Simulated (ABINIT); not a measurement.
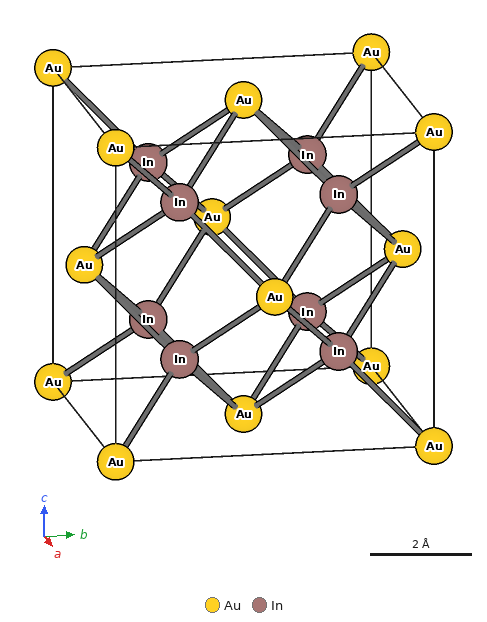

**Figure 1.** The structure as given in the input (ball-and-stick view of the cell 4 times as large as that of the calculation, set on its symmetry axes, seen slightly off an axis). An atom can appear more than once, as a periodic image.

**In2Au: optical-spectrum calculation (part 1 of 2)**

In2Au (Fm-3m, 3 atoms in the cell), computed with Kohn-Sham DFT of a periodic cell, LDA, PseudoDojo NC SR LDA v0.4.1 standard, no spin polarisation (ABINIT 10.8.3).

The structure derives from an entry of the Crystallography Open Database.

The input:
```
ndtset 3

pp_dirpath "./"
pseudos "Au.upf, In.upf"

acell 8.6456775889 8.6456775889 8.6456775889
rprim
     0.0000000000     0.7071067812     0.7071067812
     0.7071067812     0.0000000000     0.7071067812
     0.7071067812     0.7071067812     0.0000000000
ntypat 2
znucl 79 49
natom 3
typat 1 2 2
chkprim 0
chksymtnons 0
tolsym 1.0e-6
xred
            0.0            0.0            0.0
            3/4            3/4            3/4
            1/4            1/4            1/4

ecut 35.0
ecutsm 0.5

ngkpt 8 8 8
nshiftk 4
shiftk
     0.5000000000     0.5000000000     0.5000000000
     0.5000000000     0.0000000000     0.0000000000
     0.0000000000     0.5000000000     0.0000000000
     0.0000000000     0.0000000000     0.5000000000
istwfk *1

ixc 7

occopt 6
tsmear 0.1 eV

nstep 80

iomode 3
prteig 0
prtebands 0

nband1 27
tolvrs1 1.0e-12
prtden1 1
prtwf1 0
kptopt1 1

iscf2 -3
getden2 1
nband2 38
nbdbuf2 4
tolwfr2 1.0e-12
nstep2 120
prtden2 0
kptopt2 1

optdriver3 8
wfk_task3 "wfk_optics_fullbz"
getwfk3 2
nband3 34
kptopt3 1
prtevk3 1
inclvkb3 2
```

File optic.abi:
```
&FILES
 ddkfile_1 = 'runo_DS3_1_EVK.nc',
 ddkfile_2 = 'runo_DS3_2_EVK.nc',
 ddkfile_3 = 'runo_DS3_3_EVK.nc',
 wfkfile = 'runo_DS3_WFK.nc'
/
&PARAMETERS
 broadening = 0.007350,
 domega = 0.002,
 maxomega = 0.8,
 scissor = 0.000000,
 tolerance = 0.002
/
&COMPUTATIONS
 num_lin_comp = 1,
 lin_comp = 11,
 num_nonlin_comp = 0
/
```

Machine: 4 threads of Intel Xeon @ 2.90GHz (Ice Lake), 128 GiB of memory available, shared host.

Command:
```bash
mpirun --bind-to none -np 4 abinit run.abi > log 2>&1
optic optic.abi > optic.log 2>&1
```

The program's output:
```
.Version 10.8.3 of ABINIT
 DATASET    1 : space group Fm -3 m (#225); Bravais cF (face-center cubic)
================================================================================
 Values of the parameters that define the memory need for DATASET  1.
     intxc =       0    ionmov =       0      iscf =       7    lmnmax =       7
     lnmax =       7     mgfft =      48  mpssoang =       4    mqgrid =    3001
     natom =       3  nloc_mem =       1    nspden =       1   nspinor =       1
    nsppol =       1      nsym =      48    n1xccc =    2501    ntypat =       2
    occopt =       6   xclevel =       1
       mpw =        4555          nfft =      110592          nkpt =          60
================================================================================
================================================================================

 DATASET    2 : space group Fm -3 m (#225); Bravais cF (face-center cubic)
================================================================================
 Values of the parameters that define the memory need for DATASET  2.
     intxc =       0    ionmov =       0      iscf =      -3    lmnmax =       7
     lnmax =       7     mgfft =      48  mpssoang =       4    mqgrid =    3001
     natom =       3  nloc_mem =       1    nspden =       1   nspinor =       1
    nsppol =       1      nsym =      48    n1xccc =    2501    ntypat =       2
    occopt =       6   xclevel =       1
       mpw =        4555          nfft =      110592          nkpt =          60
================================================================================
================================================================================

 DATASET    3 : space group Fm -3 m (#225); Bravais cF (face-center cubic)
================================================================================
 Values of the parameters that define the memory need for DATASET  3.
     intxc =       0    ionmov =       0      iscf =       7    lmnmax =       7
     lnmax =       7     mgfft =      48  mpssoang =       4    mqgrid =    3001
     natom =       3  nloc_mem =       1    nspden =       1   nspinor =       1
    nsppol =       1      nsym =      48    n1xccc =    2501    ntypat =       2
    occopt =       6   xclevel =       1
       mpw =        4555          nfft =      110592          nkpt =          60
================================================================================
================================================================================

--------------------------------------------------------------------------------
------------- Echo of variables that govern the present computation ------------
--------------------------------------------------------------------------------
 -outvars: echo values of preprocessed input variables --------
            acell      8.6456775889E+00  8.6456775889E+00  8.6456775889E+00 Bohr
              amu      1.96966540E+02  1.14820000E+02
          chkprim           0
      chksymtnons           0
             ecut      3.50000000E+01 Hartree
           ecutsm      5.00000000E-01 Hartree
           getden1          0
           getden2          1
           getden3          0
           getwfk1          0
           getwfk2          0
           getwfk3          2
             iscf1          7
             iscf2         -3
             iscf3          7
              ixc           7
           jdtset        1    2    3
                       outvar_i_n : Printing only first  50 k-points.
         kptrlatt        8   -8    8     -8    8    8     -8   -8    8
          kptrlen      9.78146760E+01
            natom           3
            nband1         27
            nband2         38
            nband3         34
           nbdbuf1          0
           nbdbuf2          4
           nbdbuf3          0
           ndtset           3
            ngfft          48      48      48
             nkpt          60
            nstep1         80
            nstep2        120
            nstep3         80
             nsym          48
           ntypat           2
                       prtocc : prtvol=0, do not print more k-points.
                       prtocc : prtvol=0, do not print more k-points.
                       prtocc : prtvol=0, do not print more k-points.
           occopt           6
        optdriver1          0
        optdriver2          0
        optdriver3          8
           prtden1          1
           prtden2          0
           prtden3          1
        prtebands           0
           prteig           0
           prtevk1          0
           prtevk2          0
           prtevk3          1
            prtwf1          0
            prtwf2          1
            prtwf3          1
            rprim      0.0000000000E+00  7.0710678120E-01  7.0710678120E-01
                       7.0710678120E-01  0.0000000000E+00  7.0710678120E-01
                       7.0710678120E-01  7.0710678120E-01  0.0000000000E+00
           shiftk      5.00000000E-01  5.00000000E-01  5.00000000E-01
          spgroup         225
           tolsym      1.00000000E-06
           tolvrs1     1.00000000E-12
           tolvrs2     0.00000000E+00
           tolvrs3     0.00000000E+00
           tolwfr1     0.00000000E+00
           tolwfr2     1.00000000E-12
           tolwfr3     0.00000000E+00
           tsmear      3.67493222E-03 Hartree
            typat      1  2  2
         wfk_task1          0
         wfk_task2          0
         wfk_task3          7
                       outvars : Printing only first  50 k-points.
           xangst      0.0000000000E+00  0.0000000000E+00  0.0000000000E+00
                       4.8526216318E+00  4.8526216318E+00  4.8526216318E+00
                       1.6175405439E+00  1.6175405439E+00  1.6175405439E+00
            xcart      0.0000000000E+00  0.0000000000E+00  0.0000000000E+00
                       9.1701258768E+00  9.1701258768E+00  9.1701258768E+00
                       3.0567086256E+00  3.0567086256E+00  3.0567086256E+00
             xred      0.0000000000E+00  0.0000000000E+00  0.0000000000E+00
                       7.5000000000E-01  7.5000000000E-01  7.5000000000E-01
                       2.5000000000E-01  2.5000000000E-01  2.5000000000E-01
            znucl       79.00000   49.00000

================================================================================

 chkinp: Checking input parameters for consistency, jdtset=   1.

 chkinp: Checking input parameters for consistency, jdtset=   2.

 chkinp: Checking input parameters for consistency, jdtset=   3.

================================================================================
== DATASET  1 ==================================================================

--- !DatasetInfo
iteration_state: {dtset: 1, }
dimensions: {natom: 3, nkpt: 60, mband: 27, nsppol: 1, nspinor: 1, nspden: 1, mpw: 4555, }
cutoff_energies: {ecut:  35.0, pawecutdg:  -1.0, }
electrons: {nelect:   4.50000000E+01, charge:   0.00000000E+00, occopt:   6.00000000E+00, tsmear:   3.67493222E-03, }
meta: {optdriver: 0, ionmov: 0, optcell: 0, iscf: 7, paral_kgb: 0, }
...

 Exchange-correlation functional for the present dataset will be:
  LDA: Perdew-Wang 92 LSD fit to Ceperley-Alder data - ixc=7
  J.P.Perdew and Y.Wang, PRB 45, 13244 (1992)

 Real(R)+Recip(G) space primitive vectors, cartesian coordinates (Bohr,Bohr^-1):
 R(1)=  0.0000000  6.1134173  6.1134173  G(1)= -0.0817873  0.0817873  0.0817873
 R(2)=  6.1134173  0.0000000  6.1134173  G(2)=  0.0817873 -0.0817873  0.0817873
 R(3)=  6.1134173  6.1134173  0.0000000  G(3)=  0.0817873  0.0817873 -0.0817873
 Unit cell volume ucvol=  4.5696413E+02 bohr^3
 Angles (23,13,12)=  6.00000000E+01  6.00000000E+01  6.00000000E+01 degrees

 getcut: wavevector=  0.0000  0.0000  0.0000  ngfft=  48  48  48
         ecut(hartree)=     35.000   => boxcut(ratio)=   2.08470

--- Pseudopotential description ------------------------------------------------
- pspini: atom type   1  psp file is ./Au.upf
  79.00000  19.00000  180309                  znucl, zion, pspdat
12 -1012 3 -1 1324                            pspcod,pspxc,lmax,lloc,mmax
     nproj     2     2     2     1

- pspini: atom type   2  psp file is ./In.upf
  49.00000  13.00000  180309                  znucl, zion, pspdat
12 -1012 2 -1 1894                            pspcod,pspxc,lmax,lloc,mmax
     nproj     2     2     2     0

   3.72324898E+03                                ecore*ucvol(ha*bohr**3)
--------------------------------------------------------------------------------

================================================================================

--- !BeginCycle
iteration_state: {dtset: 1, }
solver: {iscf: 7, nstep: 80, nline: 4, wfoptalg: 0, }
tolerances: {tolvrs: 1.00E-12, }
...

     iter   Etot(hartree)      deltaE(h)  residm     vres2
 ETOT  1  -279.21058427114    -2.792E+02 3.744E-01 8.437E+02
 ETOT  2  -279.85900809989    -6.484E-01 4.404E-02 1.560E+03
 ETOT  3  -280.07109856007    -2.121E-01 2.082E-02 8.742E+01
 ETOT  4  -280.07957486287    -8.476E-03 3.011E-03 1.973E+01
 ETOT  5  -280.08207725547    -2.502E-03 1.731E-03 8.850E-02
 ETOT  6  -280.08208728641    -1.003E-05 9.985E-04 6.844E-03
 ETOT  7  -280.08208766619    -3.798E-07 4.194E-04 4.346E-03
 ETOT  8  -280.08208819372    -5.275E-07 8.887E-04 4.084E-06
 ETOT  9  -280.08208819420    -4.849E-10 9.050E-05 1.488E-06
 ETOT 10  -280.08208819439    -1.821E-10 5.623E-04 1.839E-09
 ETOT 11  -280.08208819440    -1.194E-11 4.979E-05 4.520E-11
 ETOT 12  -280.08208819439     4.547E-12 2.706E-04 2.310E-12
 ETOT 13  -280.08208819439     8.924E-12 3.885E-05 8.767E-14

 At SCF step   13       vres2   =  8.77E-14 < tolvrs=  1.00E-12 =>converged.

 Cartesian components of stress tensor (hartree/bohr^3)
  sigma(1 1)=  3.57937987E-07  sigma(3 2)=  0.00000000E+00
  sigma(2 2)=  3.57937987E-07  sigma(3 1)=  0.00000000E+00
  sigma(3 3)=  3.57937987E-07  sigma(2 1)=  0.00000000E+00

--- !ResultsGS
iteration_state: {dtset: 1, }
comment   : Summary of ground state results
lattice_vectors:
- [  0.0000000,   6.1134173,   6.1134173, ]
- [  6.1134173,   0.0000000,   6.1134173, ]
- [  6.1134173,   6.1134173,   0.0000000, ]
lattice_lengths: [   8.64568,    8.64568,    8.64568, ]
lattice_angles: [ 60.000,  60.000,  60.000, ] # degrees, (23, 13, 12)
lattice_volume:   4.5696413E+02
convergence: {deltae:  8.924E-12, res2:  8.767E-14, residm:  3.885E-05, diffor: null, }
etotal    :  -2.80082088E+02
entropy   :   0.00000000E+00
fermie    :   3.03068401E-01
cartesian_stress_tensor: # hartree/bohr^3
- [  3.57937987E-07,   0.00000000E+00,   0.00000000E+00, ]
- [  0.00000000E+00,   3.57937987E-07,   0.00000000E+00, ]
- [  0.00000000E+00,   0.00000000E+00,   3.57937987E-07, ]
pressure_GPa:  -1.0531E-02
xred      :
- [  0.0000E+00,   0.0000E+00,   0.0000E+00, Au]
- [  7.5000E-01,   7.5000E-01,   7.5000E-01, In]
- [  2.5000E-01,   2.5000E-01,   2.5000E-01, In]
cartesian_forces: # hartree/bohr
- [  6.76551490E-31,   2.17751009E-31,  -5.85149832E-31, ]
- [ -6.99849952E-31,   2.17751009E-31,  -5.85149832E-31, ]
- [  2.32984619E-32,  -4.35502019E-31,   1.17029966E-30, ]
force_length_stats: {min:   9.20618133E-31, max:   1.24892199E-30, mean:   1.03580438E-30, }
...
```

The ABINIT run behind this (3 atoms in its input) took 5.6 min (wall time) on 4 MPI ranks of Intel Xeon Platinum 8375C (Ice Lake). The machine was shared with other jobs, which can slow a run.
